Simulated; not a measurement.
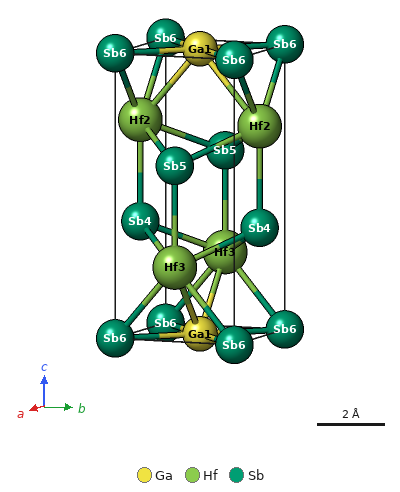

Figure 1. The input geometry (ball-and-stick view of the cell of the calculation, seen slightly off an axis; atoms are numbered from 1 in the order of the input). Near neighbours in the crystal (not all of them lie inside the picture): Ga has 4 Hf at 2.99 Å and 4 Sb at 2.76 Å; Hf has 2 Ga at 2.99 Å and 7 Sb at 2.96 to 3.09 Å; Sb has 5 Hf at 2.96 to 3.09 Å; Sb has 4 Ga at 2.76 Å and 4 Hf at 2.99 Å.

# Single-point calculation of Hf$_{2}$GaSb$_{3}$

System: Hf$_{2}$GaSb$_{3}$ (P-4m2, 6 atoms in the cell).
Method: DFT, r2SCAN, plane waves, PAW, no spin polarisation.

The structure derives from a Materials Project entry. Figures and captions count atoms from 1; the log counts them from 0 in places.

The program's output
```
Engine: dft, x86_64-unknown-linux-gnu
Pseudopotentials: kind: paw
Pseudopotential: Ga, paw, valence charge 13, recommended cutoff 500 eV (meta_gga), Ga.paw
Pseudopotential: Hf, paw, valence charge 26, recommended cutoff 500 eV (meta_gga), Hf.paw
Pseudopotential: Sb, paw, valence charge 15, recommended cutoff 500 eV (meta_gga), Sb.paw
Functional definition: r2SCAN
  parameter k0 = 0.174
  parameter k1 = 0.065
  parameter a1 = 4.9479
  exchange = r2scan_x(k0 = k0, k1 = k1, a1 = a1)
  correlation = r2scan_c
Crystal: 6 atoms, lattice volume = 132.540 Å³
Basis set: ecut = 500 eV, 3367 PW (Γ), exchange–correlation on 120×120×256 points (64 copies of the dense FFT grid, shifted against one another)
Bands: 66, of which v1, the nominal top of the filled ones, is band 55 counted from 1 (54 counted from 0)
Symmetry: 8 space group operations
Space group: P-4m2 (ITA 115), of the structure as read, at distance tolerance 5.1e-5 Å
k-points: 45 of 256 (time reversal used)
Non-local potential: Ga, projectors of the file, l = 0: 2, l = 1: 2, l = 2: 3, l = 3: 1
Non-local potential: Hf, projectors of the file, l = 0: 3, l = 1: 2, l = 2: 2, l = 3: 3
Non-local potential: Sb, projectors of the file, l = 0: 2, l = 1: 2, l = 2: 2, l = 3: 2
PAW form: soft (Blöchl's): semilocal exchange-correlation on the pseudo side does not see the compensation charge
PAW frozen core: Ga, regenerated for the run's functional (the file was generated under x = pbe(κ = 0.804, μ = 0.2195149727645171), c = pbe(β = 0.06672455060314922))
PAW frozen core: Hf, regenerated for the run's functional (the file was generated under x = pbe(κ = 0.804, μ = 0.2195149727645171), c = pbe(β = 0.06672455060314922))
PAW frozen core: Sb, regenerated for the run's functional (the file was generated under x = pbe(κ = 0.804, μ = 0.2195149727645171), c = pbe(β = 0.06672455060314922))
PAW one-centre angular grid: Ga, 590 points (default); XC on 160 Gauss nodes
PAW one-centre angular grid: Hf, 974 points (default); XC on 160 Gauss nodes
PAW one-centre angular grid: Sb, 590 points (default); XC on 160 Gauss nodes
Initial density: superposition of atomic densities (chi_scale 0.1, normalization cell, long waves kept (reshape's long-wave potential 0.01 eV rms))
Initial wavefunctions: pseudopotential atomic-orbital guess
Functional: x = r2scan, c = r2scan; τ floored in thin density (d = 2e-4 eV/Å³)
SCF iter   1: F=—  HF=-54759.825929 eV  |F-HF|=—  |Δ(HF+E_count)|=         —  Δρ=6.49e-2  dr2=1.39e1  dr2_τ=3.15e-1  ethr=3.10e-3  ⟨swp⟩=6.0  Hψ=9914  notcnv=0  defer=12
SCF iter   2: F=—  HF=-54761.250843 eV  |F-HF|=—  |Δ(HF+E_count)|=    1.42e0  Δρ=6.42e-2  dr2=1.27e1  dr2_τ=1.47e0  ethr=3.10e-3  ⟨swp⟩=4.0  Hψ=7145  notcnv=0  defer=174
SCF iter   3: F=—  HF=-54756.907034 eV  |F-HF|=—  |Δ(HF+E_count)|=    4.34e0  Δρ=9.64e-3  dr2=2.44e-1  dr2_τ=1.02e-2  ethr=3.10e-3  ⟨swp⟩=3.4  Hψ=6627  notcnv=0  defer=157
SCF iter   4: F=—  HF=-54756.844376 eV  |F-HF|=—  |Δ(HF+E_count)|=   6.27e-2  Δρ=5.06e-3  dr2=3.88e-2  dr2_τ=2.26e-3  ethr=2.22e-4  ⟨swp⟩=2.4  Hψ=5010  notcnv=0  defer=148
SCF iter   5: F=—  HF=-54756.852723 eV  |F-HF|=—  |Δ(HF+E_count)|=   8.35e-3  Δρ=1.85e-3  dr2=7.89e-3  dr2_τ=1.99e-3  ethr=3.52e-5  ⟨swp⟩=2.2  Hψ=6166  notcnv=0  defer=146
SCF iter   6: F=—  HF=-54756.850137 eV  |F-HF|=—  |Δ(HF+E_count)|=   2.59e-3  Δρ=5.21e-4  dr2=8.65e-4  dr2_τ=5.95e-5  ethr=7.17e-6  ⟨swp⟩=2.0  Hψ=5200  notcnv=0  defer=146
SCF iter   7: F=—  HF=-54756.849960 eV  |F-HF|=—  |Δ(HF+E_count)|=   1.77e-4  Δρ=1.39e-4  dr2=1.05e-4  dr2_τ=1.07e-6  ethr=7.87e-7  ⟨swp⟩=2.0  Hψ=3640  notcnv=0  defer=146
SCF iter   8: F=—  HF=-54756.849948 eV  |F-HF|=—  |Δ(HF+E_count)|=   1.24e-5  Δρ=5.23e-5  dr2=4.93e-6  dr2_τ=1.81e-7  ethr=9.56e-8  ⟨swp⟩=2.0  Hψ=4299  notcnv=0  defer=146
SCF iter   9: F=—  HF=-54756.849959 eV  |F-HF|=—  |Δ(HF+E_count)|=   1.12e-5  Δρ=1.67e-5  dr2=3.18e-7  dr2_τ=3.44e-8  ethr=4.48e-9  ⟨swp⟩=2.0  Hψ=5211  notcnv=0  defer=146
SCF iter  10: F=-54756.849959 eV  HF=-54756.849959 eV  |F-HF|=2.13e-8  |Δ(HF+E_count)|=   2.20e-7  Δρ=5.18e-6  dr2=2.31e-8  dr2_τ=1.36e-9  ethr=9.09e-11  ⟨swp⟩=15.8  Hψ=24640  notcnv=0
SCF 1 converged in 10 iterations: F = -54756.849959 eV  dr2 = 2.31e-8
  Residual-converged pass: ⟨swp⟩=1.0  Hψ=3151  notcnv=0  max |occ|·‖R‖ = 7.0e-9 eV (tolerance 1.0e-8 eV)  dr2=2.31e-8  dr2_τ=1.36e-9  dr2_onsite=1.52e-8  max |Δocc| = 3.5e-11
  greatest PAW one-centre occupation: 0.998 electrons in one spin orbital (limit 2), on the Hf atom at site 2 (counted from 0), in its partial waves of l = 3
```

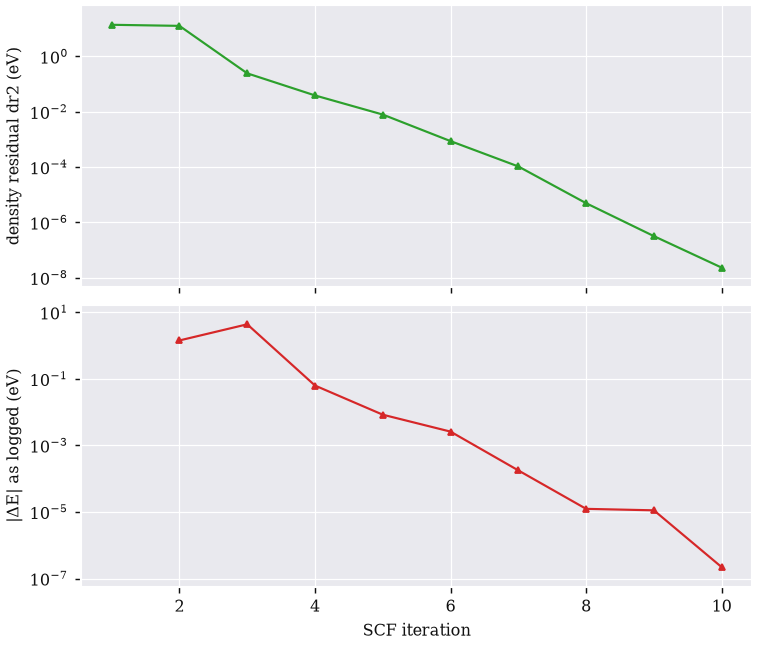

Figure 2. Convergence of the self-consistent field: density residual dr2 and size of the energy change against the SCF iteration. The residual falls at every step.

```
SCF converged after 10 iterations
Free energy (F): -54756.849959 eV
Harris-Foulkes:  -54756.849959 eV  (|F-HF|=2.13e-8)
Internal energy: -54756.848943 eV  (E = F + TS)
E sigma→0 (E₀):  -54756.849451 eV
Entropy (-TS):   -0.001017 eV (-0.169 meV/atom)
Fermi energy:    15.062820 eV
--- Per-component energies (eV) ---
  E_band       = -480.146069
  E_kinetic    = 1585.051947
  E_local      = -17266.668284  (includes V_loc(G=0)·N_el)
  E_nonlocal   = -980.426966
  E_hartree    = 8093.294796
  E_xc         = -1012.606349
  E_vxc        = -956.559443  (∫ρ·V_xc dr)
  E_paw        = -29713.766268  (= ΣΔE_a)
  E_vpaw       = 899.225626  (= ΣTr[D̂ρ^β])
  E_aug_tail   = -0.000046  (compensation charges beyond the density's cutoff)
  E_vtau       = 52.650058  (kinetic-family band-sum trace: ∫τ·v_τ [+ j·A + Jᵃ·Aᵃ] dr)
  E_ewald      = -15463.235857
  E_core_change = 1.508085  (= ΣΔE_core)
  E_smearing   = -0.001017  (= −TS)
  E_closure    = 0.000000  (closes the sum)
  Σ components = -54756.849959   (vs F -54756.849959, Δ=0.00e0)
--- Forces (eV/Å), atoms counted from 1 ---
  atom   1  Ga    -0.00000000     0.00000000     0.00000000
  atom   2  Hf     0.00000000     0.00000000    -0.02480788
  atom   3  Hf     0.00000000     0.00000000     0.02480788
  atom   4  Sb     0.00000000     0.00000000     0.01532673
  atom   5  Sb     0.00000000     0.00000000    -0.01532673
  atom   6  Sb     0.00000000     0.00000000     0.00000000
  max |Σ_I F_I| component: 3.04e-17 eV/Å
--- Stress (GPa, compression-positive) ---
        0.080623       0.000000      -0.000000
        0.000000       0.080623       0.000000
        0.000000       0.000000       0.211606
  P = ⅓ Tr σ = 0.1243 GPa (1.243 kbar)
--- Band table (eV; the first three rows and the last of 45) ---
  k-point 0: bands = ["-48.8872", "-48.8871", "-16.9350", "-16.9336", "-16.9131", "-16.9131", "-16.8526", "-16.8526", "-14.6934", "-14.6857", "-14.6018", "-14.6018", "-14.5922", "-14.1541", "-14.1489", "-14.1440", "-14.1440", "-14.1329", "-14.1270", "-14.1167", "-14.1033", "-14.1017", "-14.1017", "-0.1436", "-0.1424", "-0.0772", "-0.0287", "-0.0287", "2.4346", "2.6448", "2.6471", "2.6548", "2.6548", "2.6606", "2.6619", "2.6619", "2.6634", "2.6634", "2.6659", "2.6659", "2.6707", "2.6707", "2.6722", "3.9304", "5.5251", "10.9929", "11.2345", "12.1630", "12.4303", "12.4303", "13.5017", "13.5017", "13.8957", "15.7615", "15.8804", "15.8804", "16.1018", "16.3400", "17.2467", "17.3353", "17.6819", "17.6819", "20.2039", "20.2039", "20.2082", "20.2510"]
  k-point 1: bands = ["-48.8872", "-48.8872", "-16.9358", "-16.9329", "-16.9131", "-16.9131", "-16.8526", "-16.8526", "-14.6934", "-14.6856", "-14.6018", "-14.6018", "-14.5922", "-14.1541", "-14.1490", "-14.1440", "-14.1440", "-14.1329", "-14.1271", "-14.1167", "-14.1033", "-14.1017", "-14.1017", "-0.1436", "-0.1424", "-0.0772", "-0.0287", "-0.0287", "2.5412", "2.6449", "2.6473", "2.6549", "2.6549", "2.6610", "2.6619", "2.6619", "2.6633", "2.6633", "2.6657", "2.6660", "2.6706", "2.6706", "2.6793", "3.6080", "5.8655", "10.0922", "12.1240", "12.3181", "12.4496", "12.4496", "13.4405", "13.4405", "13.8331", "15.3647", "15.9984", "15.9984", "16.2735", "16.3398", "17.2572", "17.3241", "17.6782", "17.6782", "19.3412", "20.0051", "20.0051", "20.3433"]
  k-point 2: bands = ["-48.8872", "-48.8872", "-16.9363", "-16.9324", "-16.9131", "-16.9131", "-16.8526", "-16.8526", "-14.6934", "-14.6855", "-14.6018", "-14.6018", "-14.5922", "-14.1541", "-14.1491", "-14.1440", "-14.1440", "-14.1329", "-14.1271", "-14.1167", "-14.1033", "-14.1017", "-14.1017", "-0.1436", "-0.1424", "-0.0772", "-0.0287", "-0.0287", "2.6389", "2.6470", "2.6475", "2.6549", "2.6549", "2.6617", "2.6620", "2.6620", "2.6633", "2.6633", "2.6656", "2.6661", "2.6705", "2.6705", "2.7722", "3.2595", "6.1751", "9.6325", "12.1767", "12.4707", "12.4707", "12.9819", "13.3802", "13.3802", "13.8641", "14.5888", "16.1214", "16.1214", "16.5148", "16.6586", "17.2738", "17.3069", "17.6697", "17.6697", "18.6125", "19.8190", "19.8190", "19.8665"]
  k-point 44: bands = ["-48.8850", "-48.8850", "-16.9680", "-16.9619", "-16.9299", "-16.9299", "-16.9058", "-16.9028", "-14.7051", "-14.6619", "-14.6030", "-14.6030", "-14.5763", "-14.1508", "-14.1504", "-14.1400", "-14.1400", "-14.1289", "-14.1289", "-14.0966", "-14.0963", "-14.0883", "-14.0883", "-0.2781", "-0.0921", "-0.0378", "-0.0378", "0.0059", "2.6465", "2.6500", "2.6524", "2.6524", "2.6564", "2.6564", "2.6637", "2.6638", "2.6642", "2.6650", "2.6658", "2.6666", "2.6697", "2.6697", "5.9072", "6.0946", "6.0946", "9.1745", "9.3587", "9.3587", "10.3312", "10.3728", "12.3040", "13.1943", "13.1943", "13.2202", "13.2978", "13.9955", "17.2662", "17.2662", "18.2862", "18.2862", "18.7422", "18.8381", "18.8381", "19.3591", "21.0093", "21.0093"]
```

File rho_z.tsv
```
# z_ang	rho[e/angstrom^3]
# format = dft-planar-average/11
# lattice	3.907563933	0.000000000	0.000000000
# lattice	0.000000000	3.907563933	0.000000000
# lattice	0.000000000	0.000000000	8.680300928
# sites	6
# site	31	1.953781966	1.953781966	0.000000000
# site	72	1.953781966	0.000000000	6.422336868
# site	72	0.000000000	1.953781966	2.257964060
# site	51	1.953781966	0.000000000	3.329254336
# site	51	0.000000000	1.953781966	5.351046592
# site	51	0.000000000	0.000000000	0.000000000
0.000000	2.141051e0
0.135630	1.879201e0
0.271259	1.318937e0
0.406889	8.226208e-1
0.542519	5.216824e-1
0.678149	3.661099e-1
0.813778	2.839651e-1
0.949408	2.354794e-1
1.085038	2.060061e-1
1.220667	1.948304e-1
1.356297	2.125371e-1
1.491927	2.836049e-1
1.627556	4.440416e-1
1.763186	7.227123e-1
1.898816	1.105526e0
2.034446	1.508577e0
2.170075	1.798015e0
2.305705	1.862295e0
2.441335	1.685885e0
2.576964	1.363384e0
2.712594	1.044685e0
2.848224	8.567346e-1
2.983853	8.455652e-1
3.119483	9.553739e-1
3.255113	1.058420e0
3.390743	1.039449e0
3.526372	8.783497e-1
3.662002	6.507193e-1
3.797632	4.496857e-1
3.933261	3.186393e-1
4.068891	2.498212e-1
4.204521	2.192792e-1
4.340150	2.107228e-1
4.475780	2.192792e-1
4.611410	2.498212e-1
4.747040	3.186393e-1
4.882669	4.496857e-1
5.018299	6.507193e-1
5.153929	8.783497e-1
5.289558	1.039449e0
5.425188	1.058420e0
5.560818	9.553739e-1
5.696447	8.455652e-1
5.832077	8.567346e-1
5.967707	1.044685e0
6.103337	1.363384e0
6.238966	1.685885e0
6.374596	1.862295e0
6.510226	1.798015e0
6.645855	1.508577e0
6.781485	1.105526e0
6.917115	7.227123e-1
7.052745	4.440416e-1
7.188374	2.836049e-1
7.324004	2.125371e-1
7.459634	1.948304e-1
7.595263	2.060061e-1
7.730893	2.354794e-1
7.866523	2.839651e-1
8.002152	3.661099e-1
8.137782	5.216824e-1
8.273412	8.226208e-1
8.409042	1.318937e0
8.544671	1.879201e0
```

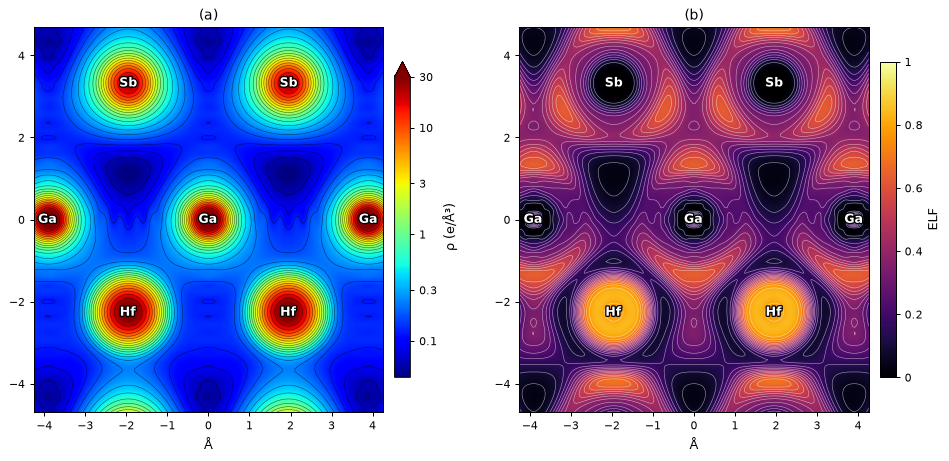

Figure 3. (a) valence charge density (pseudo); (b) ELF on the (100) plane of the conventional cell. Hf–Ga (2.99 Å): ρ is about 0.22 e/Å³ halfway; the ELF is about 0.40 at the midpoint. Away from the nuclei the density in this plane falls to 0.05 e/Å³ at its lowest. The strong features right at Hf lie inside the PAW spheres (semicore, d or f shells) and say nothing about bonding. Core electrons are frozen (PAW), so the fields are smoothed inside the atomic spheres.

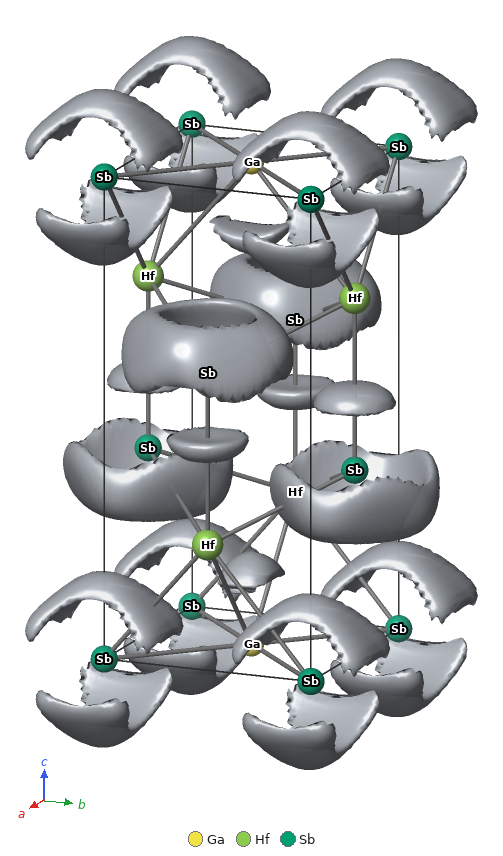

Figure 4. Isosurface of the ELF at 0.55 (grey), seen slightly off an axis. Only the valence region is drawn (cores and ρ < 0.01 e/Å³ removed). Sticks mark near contacts. The outline is the cell set on symmetry axes. Values along the shortest contacts: Ga–Sb (2.76 Å): the ELF is about 0.50 at the midpoint. Hf–Sb (2.96 Å): the ELF is about 0.55 at the midpoint.

This output came from the following input.

Input
```yaml
crystal:
  lattice:
    - [3.9075639328, 0.0, 0.0]
    - [0.0, 3.9075639328, 0.0]
    - [0.0, 0.0, 8.6803009278]
  atoms:
    - { symbol: Ga, position: [0.5, 0.5, 0.0] }
    - { symbol: Hf, position: [0.5, 0.0, 0.73987491] }
    - { symbol: Hf, position: [0.0, 0.5, 0.26012509] }
    - { symbol: Sb, position: [0.5, 0.0, 0.38354135] }
    - { symbol: Sb, position: [0.0, 0.5, 0.61645865] }
    - { symbol: Sb, position: [0.0, 0.0, 0.0] }
basis:
  ecutwfc: 500
  ecutrho_ratio: 4
kpoints:
  mp_grid: { grid: [8, 8, 4] }
hamiltonian:
  xc: r2scan
scf:
  occupations: { method: gaussian, width: 0.05 }
  initial_density: { chi_scale: 0.1 }
  mixing: { preconditioner: ldos }
output:
  forces: true
  stress: true
  write_density: true
  write_potential: true
  elf: true
  volumetric_format: npy
```

Launch command:
```bash
dft run input.yaml --threads 8 --pin off --max-ram 15360MiB --backend cpu --events-out ev --progress --plain --runs-dir out
```

Key numbers

- outcome: converged
- space group (tolerance 0.01 Å): P-4m2 (115)
- electrons treated: 110
- free energy: −54756.8500 eV
- Fermi energy: 15.063 eV
- pressure: 0.12 GPa
- largest force (length of the vector): 0.025 eV/Å
- hardware: 8 threads of Intel Xeon (Granite Rapids), 32 GiB of memory available, shared host
- wall time: 6.9 s (CPU time 52 s)
- peak memory: 1.1 GiB

Remarks

Settings chosen away from the usual ones: scf.initial_density.chi_scale = 0.1, scf.mixing.preconditioner = "ldos". Spin–orbit coupling is left out, which matters for Hf.
